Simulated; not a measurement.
# Zn on the C site in CaZnC₂O₆: how the atoms around it move

Zn on the C site in CaZnC₂O₆, a crystal with space group R3̄: charge state −2, in a supercell of 80 atoms. The atoms were relaxed with PBEsol.

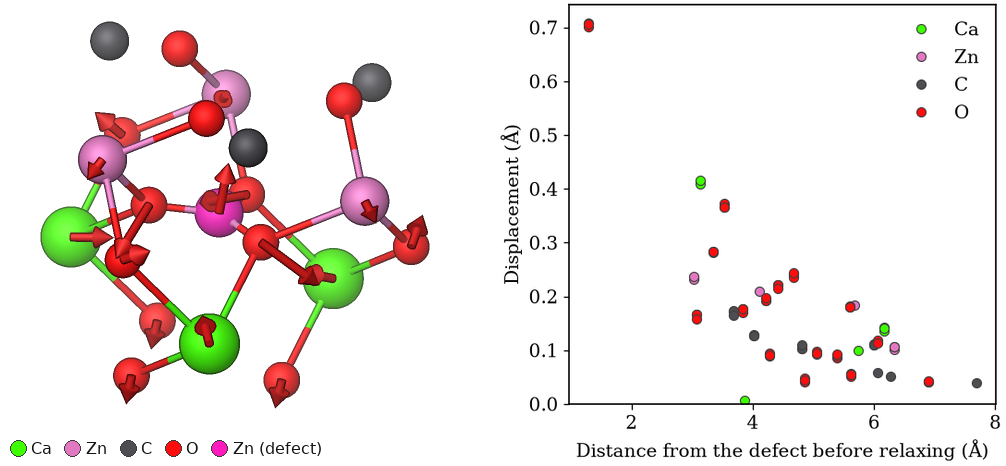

Left: the surroundings of the defect before relaxing, with arrows 2 times as long as the displacements. Right: how far each other atom moves.

The nearest neighbours of the Zn atom are three O. Their distance from it grows from 1.29 to 1.89 Å on average. Most of their motion is sideways. Zn itself leaves the site's centre by 0.50 Å. The largest displacement of another atom is 0.71 Å; beyond 4.8 Å, half the shortest distance between a defect and its periodic image, no atom moves by more than 0.19 Å.

Run time: 2.7 min on 4 threads of Intel Xeon Platinum 8581C at 2.30GHz (Emerald Rapids), shared host (relaxation of atoms, PBEsol, Ca8Zn9C15O48, 80 atoms, charge -2, k-mesh 1×1×1, cutoff 420 eV).
